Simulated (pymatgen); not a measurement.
# TiI₄: X-ray and neutron lines compared

TiI₄ (space group C2/c, No. 15), a = 13.218 Å, b = 8.075 Å, c = 6.859 Å and β = 90.7°. The two patterns below are simulations from the same structure, for Cu Kα radiation (1.5418 Å) and neutrons of 2.0775 Å (without magnetic scattering). The axis Q = 4π sin θ/λ doesn’t depend on the wavelength, so lines of the same planes stand at the same place.

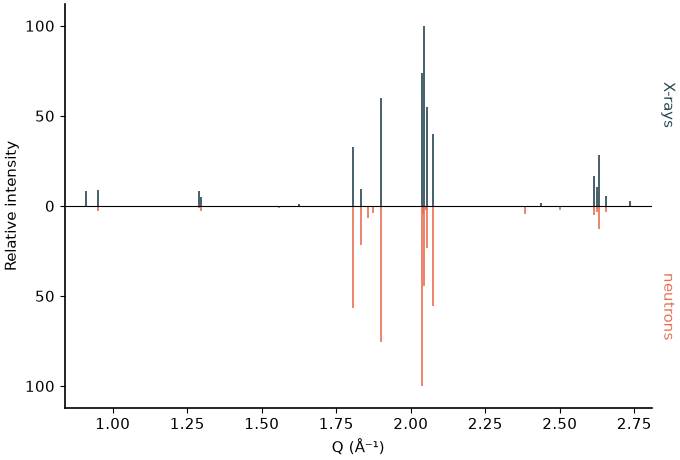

In the range that both cover, (221) (d = 3.071 Å) is the strongest line with X-rays and (221̄) (d = 3.086 Å) with neutrons. (221̄) goes from 74 % with X-rays to 100 % with neutrons. (221) goes from 100 % with X-rays to 44 % with neutrons. X-rays scatter from electrons, so I with 53 of them outweighs Ti with 22, and the atoms' scattering falls off towards high Q. Neutrons scatter from nuclei, without such a fall-off, and with scattering lengths that have nothing to do with the number of electrons: 5.3 fm for I and −3.4 fm for Ti. The negative sign of Ti means a phase opposite to that of the other nuclei. The X-ray pattern was computed with B factors of 0.6 to 0.9 Å², the neutron pattern with B factors of 0.9 to 1.1 Å². Both patterns are scaled to their strongest line in the range shown, and some weak lines are left out.

What the underlying runs cost (pymatgen, TiI4), all on 1 thread of Arm Neoverse V2, shared host:

| run | wall time |
| --- | --- |
| X-ray powder pattern | 1.2 s |
| neutron powder pattern | 1.2 s |
